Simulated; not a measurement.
# K: biaxial against axial strain, part 2 of 2

This session takes K and sets out to map the energy over biaxial and axial strain.

DFT PBEsol, scalar-relativistic, plane waves, PAW. Earlier steps stand in the parts before.

### 18 Point p = 0.000, q = 0.040

The input, input.yaml:

```yaml
crystal:
  lattice:
    - [-2.618, 2.618, 2.72272]
    - [2.618, -2.618, 2.72272]
    - [2.618, 2.618, -2.72272]
  atoms:
    - { symbol: K, position: [0.0, 0.0, 0.0] }
basis:
  ecutwfc: 420
kpoints:
  mp_grid: { grid: [14, 14, 14] }
hamiltonian:
  xc: pbesol
scf:
  occupations: { method: gaussian, width: 0.15 }
output:
  forces: true
  stress: true
  eigenvalues: true
```

On the command line:

```
> dft run input.yaml --threads 1 --pin off --max-ram 2560MiB --backend cpu --events-out ev --progress --plain --runs-dir out
```

Log (excerpt; [...] marks lines left out):

```text
Warning: RAYON_NUM_THREADS=1 ignored (pool sized by the plan → 1); use --threads N
[...]
Pseudopotentials: kind: paw
Pseudopotential: K, paw, valence charge 9, recommended cutoff 420 eV (normal), K.paw
Functional definition: PBEsol
[...]
Crystal: 1 atoms, lattice volume = 74.645 Å³
Basis set: ecut = 420 eV, 1481 PW (Γ), exchange–correlation on 64×64×64 points (8 copies of the dense FFT grid, shifted against one another)
[...]
Fermi energy:    1.653397 eV
[...]
--- Forces (eV/Å), atoms counted from 1 ---
  atom   1  K     -0.00000000     0.00000000     0.00000000
[...]
--- Stress (GPa, compression-positive) ---
       -0.163819      -0.000000      -0.000000
       -0.000000      -0.163819       0.000000
       -0.000000       0.000000      -0.185719
  P = ⅓ Tr σ = -0.1711 GPa (-1.711 kbar)
--- Band table (eV; the first three rows and the last of 244) ---
  k-point 0: bands = ["-30.3491", "-13.8627", "-13.8627", "-13.8625", "-0.4829", "5.8684", "5.8684", "6.0547", "6.6984"]
[...]
```

Wall time 7.9 s (1 thread of Arm Neoverse V1, shared host); peak memory 0.43 GiB.

### 19 Point p = 0.040, q = -0.080

Changes to input.yaml since step 18:

```diff
@@ -2,5 +2,5 @@
   lattice:
-    - [-2.618, 2.618, 2.72272]
-    - [2.618, -2.618, 2.72272]
-    - [2.618, 2.618, -2.72272]
+    - [-2.72272, 2.72272, 2.40856]
+    - [2.72272, -2.72272, 2.40856]
+    - [2.72272, 2.72272, -2.40856]
   atoms:
```

On the command line:

```
> dft run input.yaml --threads 1 --pin off --max-ram 2560MiB --backend cpu --events-out ev --progress --plain --runs-dir out
```

Log (excerpt; [...] marks lines left out):

```text
Warning: RAYON_NUM_THREADS=1 ignored (pool sized by the plan → 1); use --threads N
[...]
[... 3 set-up lines as earlier in the session ...]
[...]
Crystal: 1 atoms, lattice volume = 71.421 Å³
Basis set: ecut = 420 eV, 1393 PW (Γ), exchange–correlation on 64×64×64 points (8 copies of the dense FFT grid, shifted against one another)
[...]
Fermi energy:    1.835569 eV
[...]
--- Forces (eV/Å), atoms counted from 1 ---
  atom   1  K     -0.00000000     0.00000000     0.00000000
[...]
--- Stress (GPa, compression-positive) ---
       -0.074960       0.000000       0.000000
        0.000000      -0.074960      -0.000000
        0.000000       0.000000       0.103907
  P = ⅓ Tr σ = -0.0153 GPa (-0.153 kbar)
--- Band table (eV; the first three rows and the last of 244) ---
  k-point 0: bands = ["-30.1449", "-13.6556", "-13.6551", "-13.6551", "-0.3679", "5.7461", "6.4104", "6.4104", "6.6385"]
[...]
```

It took 7.3 s on 1 thread of Arm Neoverse V1, shared host; peak memory 0.42 GiB.

### 20 p = 0.040, q = 0.000

The input, input.yaml:

```yaml
crystal:
  lattice:
    - [-2.72272, 2.72272, 2.618]
    - [2.72272, -2.72272, 2.618]
    - [2.72272, 2.72272, -2.618]
  atoms:
    - { symbol: K, position: [0.0, 0.0, 0.0] }
basis:
  ecutwfc: 420
kpoints:
  mp_grid: { grid: [14, 14, 14] }
hamiltonian:
  xc: pbesol
scf:
  occupations: { method: gaussian, width: 0.15 }
output:
  forces: true
  stress: true
  eigenvalues: true
  write_density: true
  write_potential: true
  elf: true
  volumetric_format: npy
```

On the command line:

```
> dft run input.yaml --threads 1 --pin off --max-ram 2560MiB --backend cpu --events-out ev --progress --plain --runs-dir out
```

Log (excerpt; [...] marks lines left out):

```text
[...]
SCF converged after 6 iterations
Free energy (F): -1516.025963 eV
[...]
E sigma→0 (E₀):  -1516.021496 eV
Entropy (-TS):   -0.008934 eV (-8.934 meV/atom)
Fermi energy:    1.503401 eV
[...]
--- Forces (eV/Å), atoms counted from 1 ---
  atom   1  K     -0.00000000     0.00000000    -0.00000000
[...]
--- Stress (GPa, compression-positive) ---
       -0.292628      -0.000000       0.000000
       -0.000000      -0.292628      -0.000000
       -0.000000       0.000000      -0.260194
  P = ⅓ Tr σ = -0.2818 GPa (-2.818 kbar)
--- Band table (eV; the first three rows and the last of 244) ---
  k-point 0: bands = ["-30.5276", "-14.0434", "-14.0433", "-14.0433", "-0.5790", "5.6116", "5.8039", "5.8039", "6.4836"]
[...]
```

Run time: 11 s. Hardware: 1 thread of Arm Neoverse V1, shared host; peak memory 0.42 GiB.

The maps below are laid out on this run's own conventional cell (a, b, c = 5.445, 5.445, 5.236 Å).

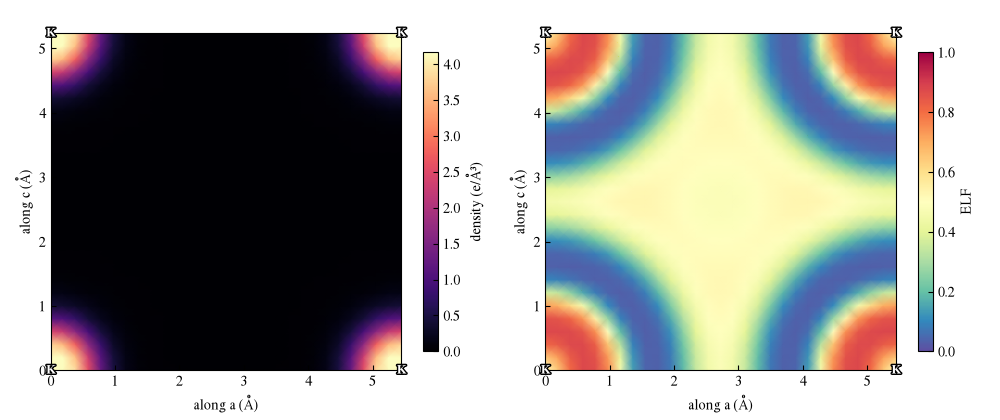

Density (left) and ELF (right) in a lattice plane of the grid's cell (edges 5.45 and 5.24 Å, at 0.000 of the third edge), which holds K. Only atoms in the plane are labelled. Both are smooth fields of the valence electrons: close to the nuclei they are not physical.

### 21 Point p = 0.040, q = 0.080

Changes to input.yaml since step 20:

```diff
@@ -2,5 +2,5 @@
   lattice:
-    - [-2.72272, 2.72272, 2.618]
-    - [2.72272, -2.72272, 2.618]
-    - [2.72272, 2.72272, -2.618]
+    - [-2.72272, 2.72272, 2.82744]
+    - [2.72272, -2.72272, 2.82744]
+    - [2.72272, 2.72272, -2.82744]
   atoms:
```

On the command line:

```
> dft run input.yaml --threads 1 --pin off --max-ram 2560MiB --backend cpu --events-out ev --progress --plain --runs-dir out
```

Log (excerpt; [...] marks lines left out):

```text
[...]
SCF converged after 6 iterations
Free energy (F): -1516.011557 eV
[...]
E sigma→0 (E₀):  -1516.006909 eV
Entropy (-TS):   -0.009295 eV (-9.295 meV/atom)
Fermi energy:    1.226223 eV
[...]
--- Forces (eV/Å), atoms counted from 1 ---
  atom   1  K     -0.00000000    -0.00000000     0.00000000
[...]
--- Stress (GPa, compression-positive) ---
       -0.448118      -0.000000       0.000000
       -0.000000      -0.448118       0.000000
        0.000000      -0.000000      -0.462497
  P = ⅓ Tr σ = -0.4529 GPa (-4.529 kbar)
--- Band table (eV; the first three rows and the last of 244) ---
  k-point 0: bands = ["-30.8645", "-14.3834", "-14.3834", "-14.3834", "-0.7529", "5.3244", "5.3244", "5.4922", "6.0947"]
[...]
```

Wall time 12 s (1 thread of Arm Neoverse V1, shared host); peak memory 0.43 GiB.

The maps below are laid out on this run's own conventional cell (a, b, c = 5.445, 5.445, 5.655 Å).

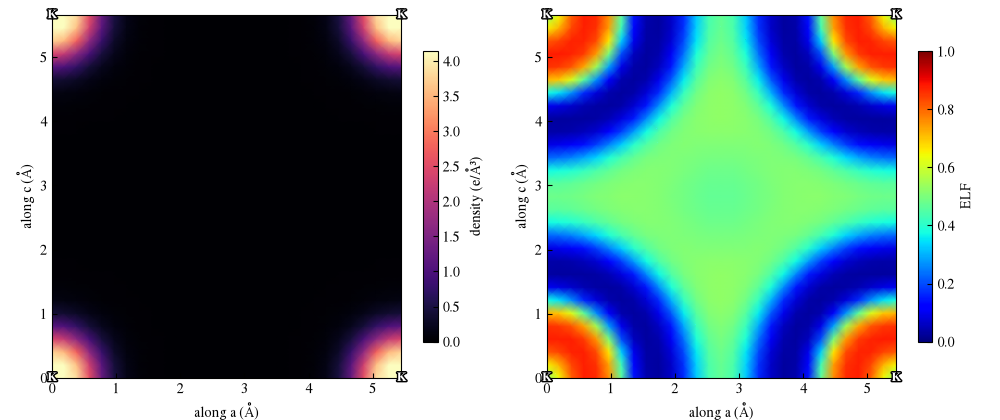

Density (left) and ELF (right) in a lattice plane of the grid's cell (edges 5.45 and 5.65 Å, at 0.000 of the third edge), which holds K. Only atoms in the plane are labelled. Both are smooth fields of the valence electrons: close to the nuclei they are not physical.

### 22 p = 0.080, q = -0.040

The input, input.yaml:

```yaml
crystal:
  lattice:
    - [-2.82744, 2.82744, 2.51328]
    - [2.82744, -2.82744, 2.51328]
    - [2.82744, 2.82744, -2.51328]
  atoms:
    - { symbol: K, position: [0.0, 0.0, 0.0] }
basis:
  ecutwfc: 420
kpoints:
  mp_grid: { grid: [14, 14, 14] }
hamiltonian:
  xc: pbesol
scf:
  occupations: { method: gaussian, width: 0.15 }
output:
  forces: true
  stress: true
  eigenvalues: true
```

On the command line:

```
> dft run input.yaml --threads 1 --pin off --max-ram 2560MiB --backend cpu --events-out ev --progress --plain --runs-dir out
```

Log (excerpt; [...] marks lines left out):

```text
[...]
SCF converged after 6 iterations
Free energy (F): -1516.018551 eV
[...]
E sigma→0 (E₀):  -1516.014034 eV
Entropy (-TS):   -0.009035 eV (-9.035 meV/atom)
Fermi energy:    1.379093 eV
[...]
--- Forces (eV/Å), atoms counted from 1 ---
  atom   1  K     -0.00000000     0.00000000     0.00000000
[...]
--- Stress (GPa, compression-positive) ---
       -0.399783      -0.000000      -0.000000
       -0.000000      -0.399783       0.000000
        0.000000      -0.000000      -0.277063
  P = ⅓ Tr σ = -0.3589 GPa (-3.589 kbar)
--- Band table (eV; the first three rows and the last of 244) ---
  k-point 0: bands = ["-30.6828", "-14.2003", "-14.2000", "-14.2000", "-0.6598", "5.2117", "5.8057", "5.8057", "6.0395"]
[...]
```

Run time: 8.6 s. Hardware: 1 thread of Arm Neoverse V1, shared host; peak memory 0.44 GiB.

### 23 p = 0.080, q = 0.040

Changes to input.yaml since step 22:

```diff
@@ -2,5 +2,5 @@
   lattice:
-    - [-2.82744, 2.82744, 2.51328]
-    - [2.82744, -2.82744, 2.51328]
-    - [2.82744, 2.82744, -2.51328]
+    - [-2.82744, 2.82744, 2.72272]
+    - [2.82744, -2.82744, 2.72272]
+    - [2.82744, 2.82744, -2.72272]
   atoms:
```

On the command line:

```
> dft run input.yaml --threads 1 --pin off --max-ram 2560MiB --backend cpu --events-out ev --progress --plain --runs-dir out
```

Log (excerpt; [...] marks lines left out):

```text
[...]
SCF converged after 6 iterations
Free energy (F): -1516.001727 eV
[...]
E sigma→0 (E₀):  -1515.997015 eV
Entropy (-TS):   -0.009423 eV (-9.423 meV/atom)
Fermi energy:    1.099300 eV
[...]
--- Forces (eV/Å), atoms counted from 1 ---
  atom   1  K      0.00000000    -0.00000000    -0.00000000
[...]
--- Stress (GPa, compression-positive) ---
       -0.524538      -0.000000      -0.000000
       -0.000000      -0.524538       0.000000
       -0.000000       0.000000      -0.502695
  P = ⅓ Tr σ = -0.5173 GPa (-5.173 kbar)
--- Band table (eV; the first three rows and the last of 244) ---
  k-point 0: bands = ["-31.0235", "-14.5436", "-14.5436", "-14.5436", "-0.8314", "5.0957", "5.2687", "5.2687", "5.9043"]
[...]
```

It took 9.5 s on 1 thread of Arm Neoverse V1, shared host; peak memory 0.46 GiB.

### 24 Point p = -0.040, q = -0.040

Changes to input.yaml since step 23:

```diff
@@ -2,5 +2,5 @@
   lattice:
-    - [-2.82744, 2.82744, 2.72272]
-    - [2.82744, -2.82744, 2.72272]
-    - [2.82744, 2.82744, -2.72272]
+    - [-2.51328, 2.51328, 2.51328]
+    - [2.51328, -2.51328, 2.51328]
+    - [2.51328, 2.51328, -2.51328]
   atoms:
```

On the command line:

```
> dft run input.yaml --threads 1 --pin off --max-ram 2560MiB --backend cpu --events-out ev --progress --plain --runs-dir out
```

Log (excerpt; [...] marks lines left out):

```text
[...]
SCF converged after 6 iterations
Free energy (F): -1516.021730 eV
[...]
E sigma→0 (E₀):  -1516.017579 eV
Entropy (-TS):   -0.008301 eV (-8.301 meV/atom)
Fermi energy:    2.347255 eV
[...]
--- Forces (eV/Å), atoms counted from 1 ---
  atom   1  K      0.00000000     0.00000000    -0.00000000
[...]
--- Stress (GPa, compression-positive) ---
        0.506294      -0.000000      -0.000000
       -0.000000       0.506294      -0.000000
       -0.000000       0.000000       0.506294
  P = ⅓ Tr σ = 0.5063 GPa (5.063 kbar)
--- Band table (eV; the first three rows and the last of 104) ---
  k-point 0: bands = ["-29.5623", "-13.0608", "-13.0608", "-13.0608", "-0.0253", "6.7690", "6.7690", "6.7690", "7.7732"]
[...]
```

Run time: 2.6 s. Hardware: 1 thread of Arm Neoverse V1, shared host; peak memory 0.33 GiB.

### 25 At p = -0.040, q = 0.040

Changes to input.yaml since step 24:

```diff
@@ -2,5 +2,5 @@
   lattice:
-    - [-2.51328, 2.51328, 2.51328]
-    - [2.51328, -2.51328, 2.51328]
-    - [2.51328, 2.51328, -2.51328]
+    - [-2.51328, 2.51328, 2.72272]
+    - [2.51328, -2.51328, 2.72272]
+    - [2.51328, 2.51328, -2.72272]
   atoms:
```

On the command line:

```
> dft run input.yaml --threads 1 --pin off --max-ram 2560MiB --backend cpu --events-out ev --progress --plain --runs-dir out
```

Log (excerpt; [...] marks lines left out):

```text
Warning: RAYON_NUM_THREADS=1 ignored (pool sized by the plan → 1); use --threads N
[...]
[... 3 set-up lines as earlier in the session ...]
[...]
Crystal: 1 atoms, lattice volume = 68.793 Å³
Basis set: ecut = 420 eV, 1333 PW (Γ), exchange–correlation on 60×60×60 points (8 copies of the dense FFT grid, shifted against one another)
[...]
Fermi energy:    1.988743 eV
[...]
--- Forces (eV/Å), atoms counted from 1 ---
  atom   1  K      0.00000000     0.00000000    -0.00000000
[...]
--- Stress (GPa, compression-positive) ---
        0.133146       0.000000       0.000000
        0.000000       0.133146      -0.000000
        0.000000       0.000000       0.103892
  P = ⅓ Tr σ = 0.1234 GPa (1.234 kbar)
--- Band table (eV; the first three rows and the last of 244) ---
  k-point 0: bands = ["-29.9625", "-13.4700", "-13.4700", "-13.4693", "-0.2648", "6.2299", "6.2299", "6.6166", "7.0207"]
[...]
```

Run time: 7.1 s. Hardware: 1 thread of Arm Neoverse V1, shared host; peak memory 0.41 GiB.

### 26 At p = 0.040, q = -0.040

Changes to input.yaml since step 25:

```diff
@@ -2,5 +2,5 @@
   lattice:
-    - [-2.51328, 2.51328, 2.72272]
-    - [2.51328, -2.51328, 2.72272]
-    - [2.51328, 2.51328, -2.72272]
+    - [-2.72272, 2.72272, 2.51328]
+    - [2.72272, -2.72272, 2.51328]
+    - [2.72272, 2.72272, -2.51328]
   atoms:
```

On the command line:

```
> dft run input.yaml --threads 1 --pin off --max-ram 2560MiB --backend cpu --events-out ev --progress --plain --runs-dir out
```

Log (excerpt; [...] marks lines left out):

```text
[...]
SCF converged after 6 iterations
Free energy (F): -1516.029583 eV
[...]
E sigma→0 (E₀):  -1516.025205 eV
Entropy (-TS):   -0.008756 eV (-8.756 meV/atom)
Fermi energy:    1.662486 eV
[...]
--- Forces (eV/Å), atoms counted from 1 ---
  atom   1  K     -0.00000000     0.00000000    -0.00000000
[...]
--- Stress (GPa, compression-positive) ---
       -0.192039       0.000000      -0.000000
        0.000000      -0.192039      -0.000000
        0.000000      -0.000000      -0.106005
  P = ⅓ Tr σ = -0.1634 GPa (-1.634 kbar)
--- Band table (eV; the first three rows and the last of 244) ---
  k-point 0: bands = ["-30.3424", "-13.8560", "-13.8556", "-13.8556", "-0.4788", "5.6767", "6.0891", "6.0891", "6.5618"]
[...]
```

Run time: 8.2 s. Hardware: 1 thread of Arm Neoverse V1, shared host; peak memory 0.43 GiB.

### 27 At p = 0.040, q = 0.040

Changes to input.yaml since step 26:

```diff
@@ -2,5 +2,5 @@
   lattice:
-    - [-2.72272, 2.72272, 2.51328]
-    - [2.72272, -2.72272, 2.51328]
-    - [2.72272, 2.72272, -2.51328]
+    - [-2.72272, 2.72272, 2.72272]
+    - [2.72272, -2.72272, 2.72272]
+    - [2.72272, 2.72272, -2.72272]
   atoms:
```

On the command line:

```
> dft run input.yaml --threads 1 --pin off --max-ram 2560MiB --backend cpu --events-out ev --progress --plain --runs-dir out
```

Log (excerpt; [...] marks lines left out):

```text
Warning: RAYON_NUM_THREADS=1 ignored (pool sized by the plan → 1); use --threads N
[...]
[... 3 set-up lines as earlier in the session ...]
[...]
Crystal: 1 atoms, lattice volume = 80.736 Å³
Basis set: ecut = 420 eV, 1553 PW (Γ), exchange–correlation on 64×64×64 points (8 copies of the dense FFT grid, shifted against one another)
[...]
Fermi energy:    1.358608 eV
[...]
--- Forces (eV/Å), atoms counted from 1 ---
  atom   1  K     -0.00000000     0.00000000    -0.00000000
[...]
--- Stress (GPa, compression-positive) ---
       -0.376787      -0.000000       0.000000
       -0.000000      -0.376787      -0.000000
       -0.000000      -0.000000      -0.376787
  P = ⅓ Tr σ = -0.3768 GPa (-3.768 kbar)
--- Band table (eV; the first three rows and the last of 104) ---
  k-point 0: bands = ["-30.7014", "-14.2189", "-14.2189", "-14.2189", "-0.6700", "5.5503", "5.5503", "5.5503", "6.4025"]
[...]
```

Run time: 3.9 s. Hardware: 1 thread of Arm Neoverse V1, shared host; peak memory 0.35 GiB.

### 28 Results of the scan

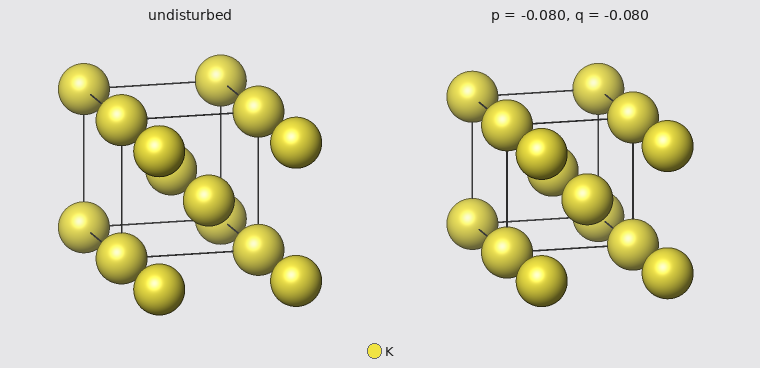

The undisturbed cell and the costliest point of the scan, at one scale, with neighbouring cells.

Energy above the undisturbed cell in meV/atom; points alike by symmetry are filled in, and a dash was not computed:

```
 p \ q  -0.080  -0.040  0.000  0.040  0.080
-0.080    53.7    35.5   22.2   12.7    6.1
-0.040    21.4    10.7    4.3    1.2    0.6
 0.000     5.6     0.9    0.0    2.1    6.4
 0.040     2.7     2.8    6.4   12.6   20.8
 0.080     9.9    13.8   21.1   30.7   41.9
```

Pressure in GPa:

| p \ q | -0.080 | -0.040 | 0.000 | 0.040 | 0.080 |
| --- | --- | --- | --- | --- | --- |
| -0.080 | 1.4 | 1.1 | 0.8 | 0.5 | 0.3 |
| -0.040 | 0.8 | 0.5 | 0.3 | 0.1 | 0.0 |
| 0.000 | 0.3 | 0.1 | 0.0 | -0.2 | -0.3 |
| 0.040 | 0.0 | -0.2 | -0.3 | -0.4 | -0.5 |
| 0.080 | -0.2 | -0.4 | -0.4 | -0.5 | -0.6 |

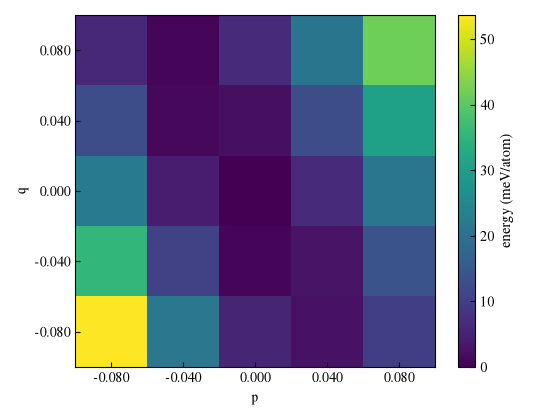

The energy map; blank cells were not computed.

### 29 Summary of results

This closing draws on all 2 parts.

| quantity | value |
| --- | --- |
| highest point | 53.7 meV/atom at (p, q) = (-0.080, -0.080) |
| lowest point away from the origin | 0.6 meV/atom at (-0.040, 0.080) |

What this shows: No computed point lies below the origin. At |p| = |q| = 0.080, points where p and q have the same sign cost 47.8 meV/atom on average, those of opposite sign 8.0: stretching in the plane is cheaper with a contraction along z.
